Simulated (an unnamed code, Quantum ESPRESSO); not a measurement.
# CsH (Pm-3m): what a setting does to the phonons, part 2 of 5

Which settings are enough for the phonons of CsH (Pm-3m)?

Quantum ESPRESSO 7.5; DFT LDA, scalar-relativistic, plane waves, JTH PAW pseudopotentials.

So far. Step 2 (A probe with smearing): A gap of 2.3 eV opens on this mesh, so the crystal is taken as an insulator; the start stands at -2.1 GPa. Step 4 (Ground state): The cell stands at 0.16 GPa, close enough for phonons. The relaxed cell has a = 3.625 Å (conventional setting).

### Step 5. Linear response at Γ

At q = 0 one unit cell holds all displacements; symmetry groups them into irreducible representations that are solved one by one. The response to a field gives ε∞ and the Born charges, which polar modes need.

Input file ph.in:

```
phonons
&INPUTPH
  prefix = 'x'
  outdir = './tmp'
  fildyn = 'g.dyn'
  tr2_ph = 1.0d-18
  epsil  = .true.
/
0.000000000 0.000000000 0.000000000
```

Command:

```bash
$ OMP_NUM_THREADS=1 mpirun -n 2 ph.x -nk 2 -in ph.in > ph.out
```

The program printed:

```text
[banners, grids, parts of the stress and lines that vanish by symmetry left out]
[banner, memory and clock lines left out]
Program PHONON v.7.5

     ./tmp/x.save/

     file Cs.upf: wavefunction(s)  6S 0P 5D 0D renormalized
     file H.upf: wavefunction(s)  1S 0S 0P renormalized

     IMPORTANT: XC functional enforced from input :
     Exchange-correlation= PW
                           (   1   4   0   0   0   0   0)
     Any further DFT definition will be discarded
     Please, verify this is what you really want

     G-vector sticks info

     Check: negative core charge=   -0.000014
     Reading collected, re-writing distributed wavefunctions in ./tmp/

     Number and degeneracy of irreps per q-point
       N         xq(1)         xq(2)         xq(3)   N irreps
       1   0.000000000   0.000000000   0.000000000       2
        3   3

     Calculation of q =    0.0000000   0.0000000   0.0000000

     phonons

     bravais-lattice index     =            1
     lattice parameter (alat)  =       6.8500  a.u.
     unit-cell volume          =     321.4152 (a.u.)^3
     number of atoms/cell      =            2
     number of atomic types    =            2
     kinetic-energy cut-off    =      40.0000  Ry
     charge density cut-off    =     200.0000  Ry
     convergence threshold     =      1.0E-18
     beta                      =       0.7000
     number of iterations used =            4
     Exchange-correlation= PW
                           (   1   4   0   0   0   0   0)

     celldm(1)=    6.84997  celldm(2)=    0.00000  celldm(3)=    0.00000
     celldm(4)=    0.00000  celldm(5)=    0.00000  celldm(6)=    0.00000

     crystal axes: (cart. coord. in units of alat)
               a(1) = (  1.0000  0.0000  0.0000 )
               a(2) = (  0.0000  1.0000  0.0000 )
               a(3) = (  0.0000  0.0000  1.0000 )

     reciprocal axes: (cart. coord. in units 2 pi/alat)
               b(1) = (  1.0000  0.0000  0.0000 )
               b(2) = (  0.0000  1.0000  0.0000 )
               b(3) = (  0.0000  0.0000  1.0000 )

     Atoms inside the unit cell:

     Cartesian axes

     site n.  atom      mass           positions (alat units)
        1  Cs    132.9055   tau(    1) = (    0.00000    0.00000    0.00000  )
        2  H       1.0080   tau(    2) = (    0.50000    0.50000    0.50000  )

     Computing dynamical matrix for
                    q = (   0.0000000   0.0000000   0.0000000 )

     49 Sym.Ops. (with q -> -q+G )

     G cutoff =  237.7102  (  15419 G-vectors)     FFT grid: ( 32, 32, 32)
     G cutoff =  190.1682  (  11067 G-vectors)  smooth grid: ( 27, 27, 27)
     number of k points=    20
                       cart. coord. in units 2pi/alat
        k(    1) = (   0.0000000   0.0000000   0.0000000), wk =   0.0092593
        k(    2) = (   0.0000000   0.0000000   0.1666667), wk =   0.0555556
        k(    3) = (   0.0000000   0.0000000   0.3333333), wk =   0.0555556
        [... further k-points left out ...]

     PseudoPot. # 1 for Cs read from file:
     ./pseudo/Cs.upf
     Pseudo is Projector augmented-wave + core cor, Zval =  9.0
     Shape of augmentation charge: SINC**2
     Using radial grid of 1098 points,  6 beta functions with:
                l(1) =   0
                l(2) =   0
                l(3) =   1
                l(4) =   1
                l(5) =   2
                l(6) =   2
     Q(r) pseudized with 0 coefficients

     PseudoPot. # 2 for H  read from file:
     ./pseudo/H.upf
     Pseudo is Projector augmented-wave + core cor, Zval =  1.0
     Shape of augmentation charge: SINC**2
     Using radial grid of  777 points,  3 beta functions with:
                l(1) =   0
                l(2) =   0
                l(3) =   1
     Q(r) pseudized with 0 coefficients

     Mode symmetry, O_h (m-3m)  point group:

     Electric field:
     Dielectric constant
     Born effective charges as d Force / d E

     Atomic displacements:
     There are    2 irreducible representations

     Representation     1      3 modes -  To be done

     Representation     2      3 modes -  To be done

     Alpha used in Ewald sum =   2.1000

     Electric Fields Calculation

      thresh= 1.000E-02 alpha_mix =  0.700 |ddv_scf|^2 =  1.360E-07

      thresh= 3.687E-05 alpha_mix =  0.700 |ddv_scf|^2 =  1.152E-08

      thresh= 1.073E-05 alpha_mix =  0.700 |ddv_scf|^2 =  1.809E-10

      thresh= 1.345E-06 alpha_mix =  0.700 |ddv_scf|^2 =  6.160E-12

      thresh= 2.482E-07 alpha_mix =  0.700 |ddv_scf|^2 =  1.944E-14

      thresh= 1.394E-08 alpha_mix =  0.700 |ddv_scf|^2 =  1.804E-17

      thresh= 4.247E-10 alpha_mix =  0.700 |ddv_scf|^2 =  6.901E-19

     End of electric fields calculation

          Dielectric constant in cartesian axis

          (       4.306123335       0.000000000       0.000000000 )
          (       0.000000000       4.306123335       0.000000000 )
          (       0.000000000       0.000000000       4.306123335 )

          Effective charges (d Force / dE) in cartesian axis without acoustic sum rule applied (asr)

           atom    1  Cs    Mean Z*:        1.17622
      Ex  (        1.17622        0.00000        0.00000 )
      Ey  (        0.00000        1.17622        0.00000 )
      Ez  (        0.00000        0.00000        1.17622 )
           atom    2  H     Mean Z*:       -1.18027
      Ex  (       -1.18027        0.00000        0.00000 )
      Ey  (        0.00000       -1.18027        0.00000 )
      Ez  (        0.00000        0.00000       -1.18027 )

          Effective charges Sum: Mean:       -0.00404
             -0.00404        0.00000        0.00000
              0.00000       -0.00404        0.00000
              0.00000        0.00000       -0.00404

          Effective charges (d Force / dE) in cartesian axis with asr applied:
           atom    1  Cs    Mean Z*:        1.17824
      E*x (        1.17824        0.00000        0.00000 )
      E*y (        0.00000        1.17824        0.00000 )
      E*z (        0.00000        0.00000        1.17824 )
           atom    2  H     Mean Z*:       -1.17824
      E*x (       -1.17824        0.00000        0.00000 )
      E*y (        0.00000       -1.17824        0.00000 )
      E*z (        0.00000        0.00000       -1.17824 )

     Representation #   1 modes #   1   2   3

     Self-consistent Calculation

      thresh= 1.000E-02 alpha_mix =  0.700 |ddv_scf|^2 =  1.068E-08

      thresh= 1.033E-05 alpha_mix =  0.700 |ddv_scf|^2 =  3.025E-10

      thresh= 1.739E-06 alpha_mix =  0.700 |ddv_scf|^2 =  1.441E-11

      thresh= 3.796E-07 alpha_mix =  0.700 |ddv_scf|^2 =  1.233E-13

      thresh= 3.511E-08 alpha_mix =  0.700 |ddv_scf|^2 =  9.653E-16

      thresh= 3.107E-09 alpha_mix =  0.700 |ddv_scf|^2 =  9.879E-18

      thresh= 3.143E-10 alpha_mix =  0.700 |ddv_scf|^2 =  8.312E-20

     End of self-consistent calculation

     Convergence has been achieved

     Representation #   2 modes #   4   5   6

     Self-consistent Calculation

      thresh= 1.000E-02 alpha_mix =  0.700 |ddv_scf|^2 =  3.252E-07

      thresh= 5.702E-05 alpha_mix =  0.700 |ddv_scf|^2 =  1.882E-08

      thresh= 1.372E-05 alpha_mix =  0.700 |ddv_scf|^2 =  5.454E-10

      thresh= 2.335E-06 alpha_mix =  0.700 |ddv_scf|^2 =  1.764E-11

      thresh= 4.200E-07 alpha_mix =  0.700 |ddv_scf|^2 =  6.522E-14

      thresh= 2.554E-08 alpha_mix =  0.700 |ddv_scf|^2 =  2.908E-17

      thresh= 5.392E-10 alpha_mix =  0.700 |ddv_scf|^2 =  1.260E-18

      thresh= 1.122E-10 alpha_mix =  0.700 |ddv_scf|^2 =  3.697E-20

     End of self-consistent calculation

     Convergence has been achieved

     Number of q in the star =    1
     List of q in the star:
          1   0.000000000   0.000000000   0.000000000

          Dielectric constant in cartesian axis

          (       4.306123335       0.000000000       0.000000000 )
          (       0.000000000       4.306123335       0.000000000 )
          (       0.000000000       0.000000000       4.306123335 )

          Effective charges (d Force / dE) in cartesian axis without acoustic sum rule applied (asr)

           atom    1  Cs    Mean Z*:        1.17622
      Ex  (        1.17622        0.00000        0.00000 )
      Ey  (        0.00000        1.17622        0.00000 )
      Ez  (        0.00000        0.00000        1.17622 )
           atom    2  H     Mean Z*:       -1.18027
      Ex  (       -1.18027        0.00000        0.00000 )
      Ey  (        0.00000       -1.18027        0.00000 )
      Ez  (        0.00000        0.00000       -1.18027 )

          Effective charges Sum: Mean:       -0.00404
             -0.00404        0.00000        0.00000
              0.00000       -0.00404        0.00000
              0.00000        0.00000       -0.00404

          Effective charges (d Force / dE) in cartesian axis with asr applied:
           atom    1  Cs    Mean Z*:        1.17824
      E*x (        1.17824        0.00000        0.00000 )
      E*y (        0.00000        1.17824        0.00000 )
      E*z (        0.00000        0.00000        1.17824 )
           atom    2  H     Mean Z*:       -1.17824
      E*x (       -1.17824        0.00000        0.00000 )
      E*y (        0.00000       -1.17824        0.00000 )
      E*z (        0.00000        0.00000       -1.17824 )

     Diagonalizing the dynamical matrix

     q = (    0.000000000   0.000000000   0.000000000 )

 **************************************************************************
     freq (    1) =       0.148300 [THz] =       4.946746 [cm-1]
     freq (    2) =       0.148300 [THz] =       4.946746 [cm-1]
     freq (    3) =       0.148300 [THz] =       4.946746 [cm-1]
     freq (    4) =      12.886494 [THz] =     429.847161 [cm-1]
     freq (    5) =      12.886494 [THz] =     429.847161 [cm-1]
     freq (    6) =      12.886494 [THz] =     429.847161 [cm-1]
 **************************************************************************

     Mode symmetry, O_h (m-3m)  point group:

     freq (   1-   3) =          4.9  [cm-1]   --> T_1u G_15  G_4- I
     freq (   4-   6) =        429.8  [cm-1]   --> T_1u G_15  G_4- I
```

Numbers from this step:

- miss of the charge sum rule: 0.004050 e
- largest acoustic frequency at the zone centre before the sum rule: 4.95 cm⁻¹
- highest optical zone-centre mode (no LO-TO term): 429.9 cm⁻¹
- lowest optical zone-centre mode: 429.9 cm⁻¹
- mean high-frequency dielectric constant: 4.306
- largest Born charge in size (third of the trace): 1.180 e

Optical modes; normalised displacements of the dynamical-matrix file. The modes at Γ (shares of kinetic energy by element, %):

```
mode  frequency (cm⁻¹)  symmetry  Cs %  H %
   1             429.8       T1u     1   99
   2             429.8       T1u     1   99
   3             429.8       T1u     1   99
```

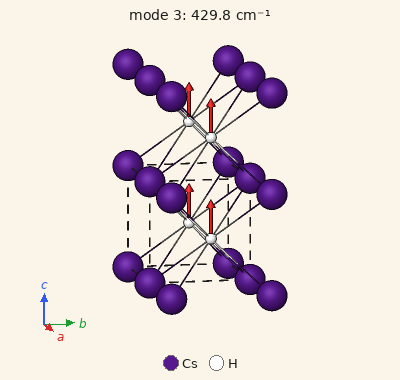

Displacement patterns of mode 3 at Γ; arrows are exaggerated. 2×1×2 cells are drawn. Some periodic images of atoms are drawn too.

Born charge (rows field, columns displacement), before the sum rule (e), principal values of the symmetric part by kind of site:

```
atom  atoms with these values    low  middle   high   mean
 Cs1                        1   1.18    1.18   1.18   1.18
  H2                        1  -1.18   -1.18  -1.18  -1.18
```

In full for Cs1:

```
1.18 0.00 0.00
0.00 1.18 0.00
0.00 0.00 1.18
```

High-frequency dielectric tensor:

```
4.31 0.00 0.00
0.00 4.31 0.00
0.00 0.00 4.31
```

The acoustic modes at Γ come out as far as 5.0 cm⁻¹ from zero, where they should vanish, a small numerical error; the Born charges miss their sum rule by 0.0040 e, which is good.

### Step 6. Modes with the sum rule

A rigid shift of the crystal must cost nothing, but grids and finite bases break this; the acoustic sum rule is imposed before the matrix is diagonalised again. With Born charges the intensities follow, and the static dielectric tensor.

Input file dynmat.in:

```
&INPUT
  fildyn = 'g.dyn'
  asr    = 'simple'
  lperm  = .true.
/
```

Command:

```bash
$ dynmat.x -in dynmat.in > dynmat.out
```

The program printed:

```text
[banner, memory and clock lines left out]
Program DYNMAT v.7.5

     Reading Dynamical Matrix from file g.dyn
     ...Force constants read
     ...epsilon and Z* read
     A direction for q was not specified:TO-LO splitting will be absent

     Polarizability (A^3 units)
     multiply by 0.475728 for Clausius-Mossotti correction
        12.530806    0.000000    0.000000
         0.000000   12.530806    0.000000
         0.000000    0.000000   12.530806

     IR activities are in (D/A)^2/amu units

# mode   [cm-1]    [THz]      IR
    1     -0.00   -0.0000    0.0000
    2      0.00    0.0000    0.0000
    3      0.00    0.0000    0.0000
    4    429.83   12.8860   32.0155
    5    429.83   12.8860   32.0155
    6    429.83   12.8860   32.0155

Electronic dielectric permittivity tensor (relative, adimensional)
         4.306123    0.000000    0.000000
         0.000000    4.306123    0.000000
         0.000000    0.000000    4.306123

 ... with zone-center polar mode contributions
        12.065941    0.000000    0.000000
         0.000000   12.065941    0.000000
         0.000000    0.000000   12.065941
```

Numbers from this step:

| Quantity | Value |
| --- | --- |
| highest optical zone-centre mode (no LO-TO term) | 429.8 cm⁻¹ |
| lowest optical zone-centre mode | 429.8 cm⁻¹ |
| mean static dielectric constant | 12.07 |

Zone-centre frequencies as printed; negative means imaginary. Modes:

```
mode  frequency (cm⁻¹)
   1                 0
   2                 0
   3                 0
   4             429.8
   5             429.8
   6             429.8
```

Degenerate modes summed, no LO-TO term. Infrared lines, with heights relative to the strongest:

```
position (cm⁻¹)  lines merged  label  IR intensity, relative
            430             3    T1u                     100
```

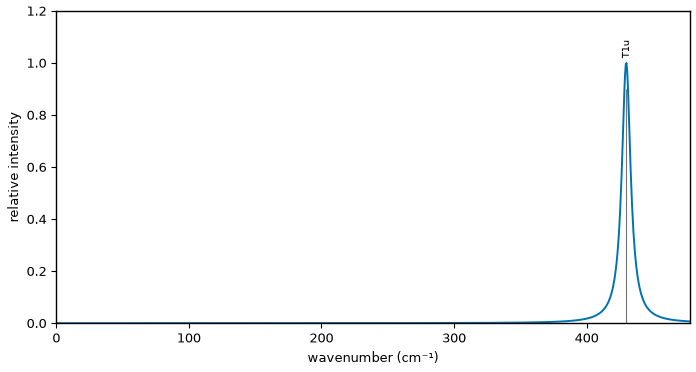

The infrared spectrum, broadened with Lorentzians of width 8 cm⁻¹; bars mark the lines.

Static dielectric tensor (ions relaxed, fixed cell):

```
12.07  0.00  0.00
 0.00 12.07  0.00
 0.00  0.00 12.07
```

The rule moves no optical mode by more than 0.1 cm⁻¹.

### Step 7. The LO-TO splitting (1 0 0)

A longitudinal polar mode sets up a macroscopic field that stiffens it; the term hangs on the direction from which q goes to zero.

Input file dynmat.in:

```
&INPUT
  fildyn = 'g.dyn'
  asr    = 'simple'
  q(1)   = 1.0
  q(2)   = 0.0
  q(3)   = 0.0
/
```

Command:

```bash
$ dynmat.x -in dynmat.in > dynmat.out
```

The program printed:

```text
[banner, memory and clock lines left out]
Program DYNMAT v.7.5

     Reading Dynamical Matrix from file g.dyn
     ...Force constants read
     ...epsilon and Z* read

     Polarizability (A^3 units)
     multiply by 0.475728 for Clausius-Mossotti correction
        12.530806    0.000000    0.000000
         0.000000   12.530806    0.000000
         0.000000    0.000000   12.530806

     IR activities are in (D/A)^2/amu units

# mode   [cm-1]    [THz]      IR
    1     -0.00   -0.0000    0.0000
    2      0.00    0.0000    0.0000
    3      0.00    0.0000    0.0000
    4    429.83   12.8860   32.0155
    5    429.83   12.8860   32.0155
    6    719.50   21.5702   32.0155
```

Numbers from this step:

| Item | Value |
| --- | --- |
| highest mode moved by the LO-TO term | 719.5 cm⁻¹ |

Zone-centre frequencies as printed; negative means imaginary. Modes:

```
mode  frequency (cm⁻¹)
   1                 0
   2                 0
   3                 0
   4             429.8
   5             429.8
   6             719.5
```

The field moves one mode, from 430 to 720 cm⁻¹; the others stay.

### Step 8. Zone-centre response, tr2_ph 1e-08

tr2_ph bounds the squared change of the induced potential; errors in the frequencies go with its root.

It starts from a fresh copy of the ground state of step 4.

Input file ph.in:

```
phonons
&INPUTPH
  prefix = 'x'
  outdir = './tmp'
  fildyn = 's.dyn'
  tr2_ph = 1.0d-08
  epsil  = .true.
/
0.000000000 0.000000000 0.000000000
```

Command:

```bash
$ OMP_NUM_THREADS=1 mpirun -n 2 ph.x -nk 2 -in ph.in > ph.out
```

The program printed:

```text
[banners, grids, parts of the stress and lines that vanish by symmetry left out]
[banner, memory and clock lines left out]
Program PHONON v.7.5

[...]
Exchange-correlation= PW
                           (   1   4   0   0   0   0   0)
[...]
kinetic-energy cut-off    =      40.0000  Ry
     charge density cut-off    =     200.0000  Ry
     convergence threshold     =      1.0E-08
[...]
Exchange-correlation= PW
                           (   1   4   0   0   0   0   0)
[...]
q = (   0.0000000   0.0000000   0.0000000 )
     49 Sym.Ops. (with q -> -q+G )
     G cutoff =  237.7102  (  15419 G-vectors)     FFT grid: ( 32, 32, 32)
     G cutoff =  190.1682  (  11067 G-vectors)  smooth grid: ( 27, 27, 27)
     number of k points=    20
[...]
Mode symmetry, O_h (m-3m)  point group:
[...]
Dielectric constant
[...]
End of electric fields calculation
          Dielectric constant in cartesian axis
[...]
Ey  (        0.00000        1.11352        0.00000 )
      Ez  (        0.00000        0.00000        1.11352 )
           atom    2  H     Mean Z*:       -1.20691
      Ex  (       -1.20691        0.00000        0.00000 )
      Ey  (        0.00000       -1.20691        0.00000 )
      Ez  (        0.00000        0.00000       -1.20691 )
          Effective charges Sum: Mean:       -0.09339
[...]
Effective charges (d Force / dE) in cartesian axis with asr applied:
           atom    1  Cs    Mean Z*:        1.16021
[...]
atom    2  H     Mean Z*:       -1.16021
[...]
q = (    0.000000000   0.000000000   0.000000000 )
[...]
freq (    1) =      -8.850505 [THz] =    -295.221076 [cm-1]
     freq (    2) =      -8.850505 [THz] =    -295.221076 [cm-1]
     freq (    3) =      -8.850505 [THz] =    -295.221076 [cm-1]
     freq (    4) =      10.300197 [THz] =     343.577575 [cm-1]
     freq (    5) =      10.300197 [THz] =     343.577575 [cm-1]
     freq (    6) =      10.300197 [THz] =     343.577575 [cm-1]
[...]
Mode symmetry, O_h (m-3m)  point group:
     freq (   1-   3) =       -295.2  [cm-1]   --> T_1u G_15  G_4- I
     freq (   4-   6) =        343.6  [cm-1]   --> T_1u G_15  G_4- I
```

### Step 9. Zone-centre response, tr2_ph 1e-10

It starts from a fresh copy of the ground state of step 4.

ph.in: that of step 8 with these lines changed.

```diff
@@ -5,3 +5,3 @@
   fildyn = 's.dyn'
-  tr2_ph = 1.0d-08
+  tr2_ph = 1.0d-10
   epsil  = .true.
```

The program printed:

```text
[banners, grids, parts of the stress and lines that vanish by symmetry left out]
[banner, memory and clock lines left out]
Program PHONON v.7.5

[...]
Exchange-correlation= PW
                           (   1   4   0   0   0   0   0)
[...]
kinetic-energy cut-off    =      40.0000  Ry
     charge density cut-off    =     200.0000  Ry
     convergence threshold     =      1.0E-10
[...]
Exchange-correlation= PW
                           (   1   4   0   0   0   0   0)
[...]
q = (   0.0000000   0.0000000   0.0000000 )
     49 Sym.Ops. (with q -> -q+G )
     G cutoff =  237.7102  (  15419 G-vectors)     FFT grid: ( 32, 32, 32)
     G cutoff =  190.1682  (  11067 G-vectors)  smooth grid: ( 27, 27, 27)
     number of k points=    20
[...]
Mode symmetry, O_h (m-3m)  point group:
[...]
Dielectric constant
[...]
End of electric fields calculation
          Dielectric constant in cartesian axis
[...]
Ey  (        0.00000        1.17030        0.00000 )
      Ez  (        0.00000        0.00000        1.17030 )
           atom    2  H     Mean Z*:       -1.18129
      Ex  (       -1.18129        0.00000        0.00000 )
      Ey  (        0.00000       -1.18129        0.00000 )
      Ez  (        0.00000        0.00000       -1.18129 )
          Effective charges Sum: Mean:       -0.01099
[...]
Effective charges (d Force / dE) in cartesian axis with asr applied:
           atom    1  Cs    Mean Z*:        1.17580
[...]
atom    2  H     Mean Z*:       -1.17580
[...]
q = (    0.000000000   0.000000000   0.000000000 )
[...]
freq (    1) =       0.936412 [THz] =      31.235350 [cm-1]
     freq (    2) =       0.936412 [THz] =      31.235350 [cm-1]
     freq (    3) =       0.936412 [THz] =      31.235350 [cm-1]
     freq (    4) =       9.673148 [THz] =     322.661478 [cm-1]
     freq (    5) =       9.673148 [THz] =     322.661478 [cm-1]
     freq (    6) =       9.673148 [THz] =     322.661478 [cm-1]
[...]
Mode symmetry, O_h (m-3m)  point group:
     freq (   1-   3) =         31.2  [cm-1]   --> T_1u G_15  G_4- I
     freq (   4-   6) =        322.7  [cm-1]   --> T_1u G_15  G_4- I
```

(Continued in part 3 of 5.)

[Host names and launcher messages were left out of these logs when they were recorded.]

[Logs are printed without paths, hosts, clocks, repeated set-up lines and the standing remarks that a program may print on its own settings, such as how far it seeks lower states.]

[Hosts, paths, dates, database ids (printed as entryN), source tags and the programs' standing remarks are cut or masked in the printed files.]
